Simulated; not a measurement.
# The crystal structure of La₅Ge₃

La₅Ge₃, hexagonal, space group P6₃/mcm (No. 193), with a = 8.934 Å and c = 6.740 Å. The picture shows the structure after relaxing cell and atoms with PBEsol.

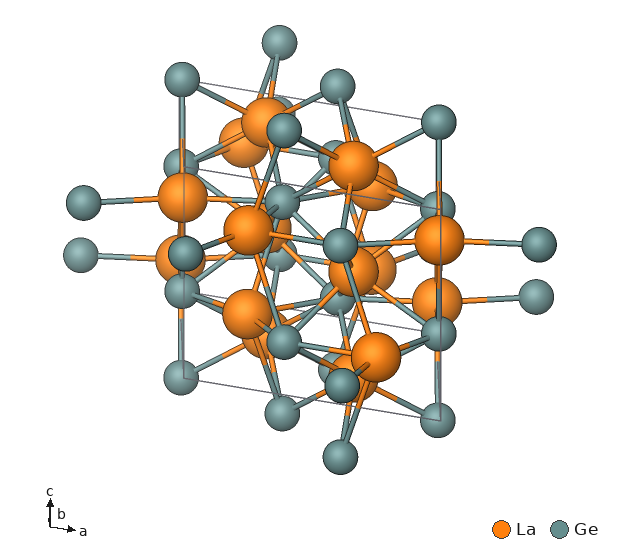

Thin lines mark the conventional cell. Atoms beyond the cell are drawn where they complete the neighbours of those inside.

Of the 10 La atoms in the cell, 4 have six Ge neighbours, 3.23 Å away. The other 6 have five Ge neighbours, three at 3.06–3.20 Å and two at 3.59 Å. Each Ge is bound to nine La. The bonds link all atoms into one three-dimensional net.

The conventional cell holds 2 formula units in 465.9 Å³, which makes a density of 6.50 g/cm³. The run says nothing on whether this crystal structure is the stable one.

Cost of the run (cell relaxation, PBEsol, La5Ge3, 16 atoms, k-mesh 5×5×6, cutoff 420 eV): 56 s of wall time on 4 threads of Intel Xeon 6975P-C (Granite Rapids), shared host.
